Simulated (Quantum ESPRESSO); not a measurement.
# Neighbours in SrTe, shell by shell

SrTe, cubic, space group Fm3̄m (No. 225), a = 6.716 Å. The picture shows the structure after relaxing cell and atoms with PBE in Quantum ESPRESSO.

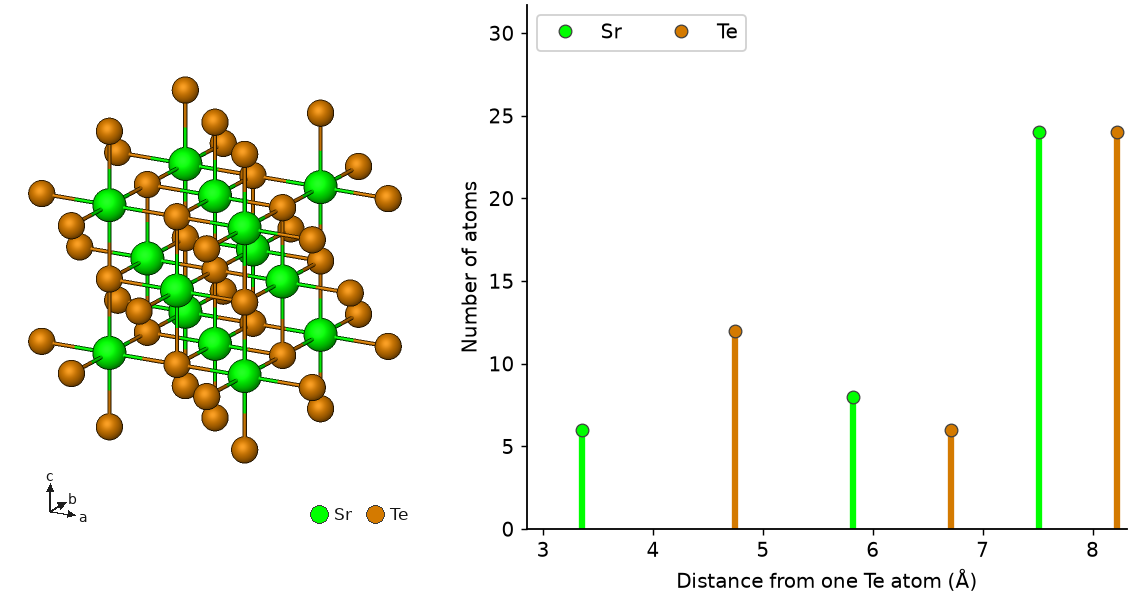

Counting outward from one Te, the atoms come in shells: 6 Sr at 3.36 Å, 12 Te at 4.75 Å, 8 Sr at 5.82 Å and 6 Te at 6.72 Å. These are the distances at which a pair distribution function of the crystal peaks. The nearest other Te atoms lie 4.75 Å away, 1.41 times as far as the first shell.

```
distance (Å)  element  atoms
       3.358       Sr      6
       4.749       Te     12
       5.816       Sr      8
       6.716       Te      6
       7.509       Sr     24
       8.226       Te     24
```

Cost of the run (Quantum ESPRESSO's pw.x, cell relaxation, PBE, SrTe, 2 atoms, k-mesh 6×6×6, cutoff 612.3 eV): 14 s of wall time on 4 MPI ranks of Intel Xeon 6975P-C (Granite Rapids), shared host.

[This study's Quantum ESPRESSO runs used version 7.5.]
